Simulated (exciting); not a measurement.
This input was run:

```xml
<input>
  <title>Ge</title>
  <structure speciespath="./" tshift="false">
    <crystal scale="1">
      <basevect>-4.865080479575 4.865080479575 2.640727178737</basevect>
      <basevect>4.865080479575 -4.865080479575 2.640727178737</basevect>
      <basevect>4.865080479575 4.865080479575 -2.640727178737</basevect>
    </crystal>
    <species speciesfile="Ge.xml" rmt="2">
      <atom coord="0.500000000000 0.500000000000 0.000000000000"/>
      <atom coord="0.250000000000 0.750000000000 0.500000000000"/>
    </species>
  </structure>
  <groundstate do="fromscratch" ngridk="11 11 11" rgkmax="9" gmaxvr="14" lmaxapw="10" lmaxmat="10" lmaxvr="8" xctype="LDA_PW" stype="Fermi Dirac" swidth="0.00183747" nempty="10" ValenceRelativity="iora*" epsengy="1e-05" epspot="1e-05" maxscl="60" outputlevel="low"/>
  <properties>
    <bandstructure>
      <plot1d>
        <path steps="80">
          <point coord="0 0 0" label="G"/>
          <point coord="0 0 0.5" label="X"/>
          <point coord="-0.5 0.5 0.5" label="M"/>
          <point coord="0 0 0" label="G"/>
          <point coord="0.323655812 0.323655812 -0.323655812" label="Z"/>
          <point coord="0.25 0.25 0.25" label="P"/>
          <point coord="0 0.5 0" label="N"/>
          <point coord="-0.323655812 0.676344188 0.323655812" label="Z1"/>
          <point coord="-0.5 0.5 0.5" label="M" breakafter="true"/>
          <point coord="0 0 0.5" label="X"/>
          <point coord="0.25 0.25 0.25" label="P"/>
        </path>
      </plot1d>
    </bandstructure>
    <dos nwdos="300" winddos="-0.6 0.5" inttype="tetra" ngrdos="100" nsmdos="2" lmirep="true"/>
  </properties>
</input>
```

System: Ge, space group I4_1/amd (No. 141), 2 atoms in the primitive cell.

Method: LDA, all-electron LAPW+lo, shipped species files, valence relativity iora*, no spin polarisation, no spin-orbit coupling, 11×11×11 k mesh (exciting sodium).

What does the calculation give for the electronic structure? The path is Γ–X–M–Γ–Z–P–N–Z1–M|X–P.

A metal: bands cross the Fermi level along this path. At M the nearest levels lie 5.87 eV below and 6.13 eV above the Fermi level. The density of states at the Fermi level is about 0.79 per eV and cell (mean within 0.25 eV), or 0.39 per atom.

This isn't the form of Ge at room conditions, which is diamond.

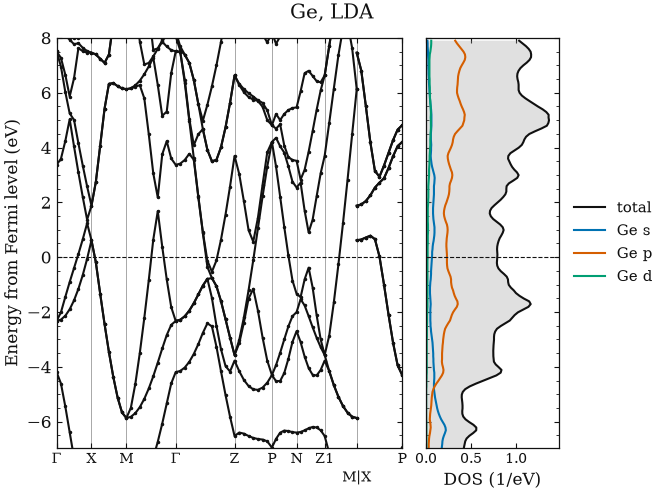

Band structure and density of states. Energies are counted from the Fermi level. The partial curves are resolved by atom and angular momentum inside the muffin-tin spheres; the rest of the total lies between the spheres.

Time and hardware: the LDA band structure behind this (2 atoms in its input) took 5.6 min (wall time) on one thread of Arm Neoverse V1. The command was `OMP_NUM_THREADS=1 exciting_smp`. The host was shared, so the time is rough.
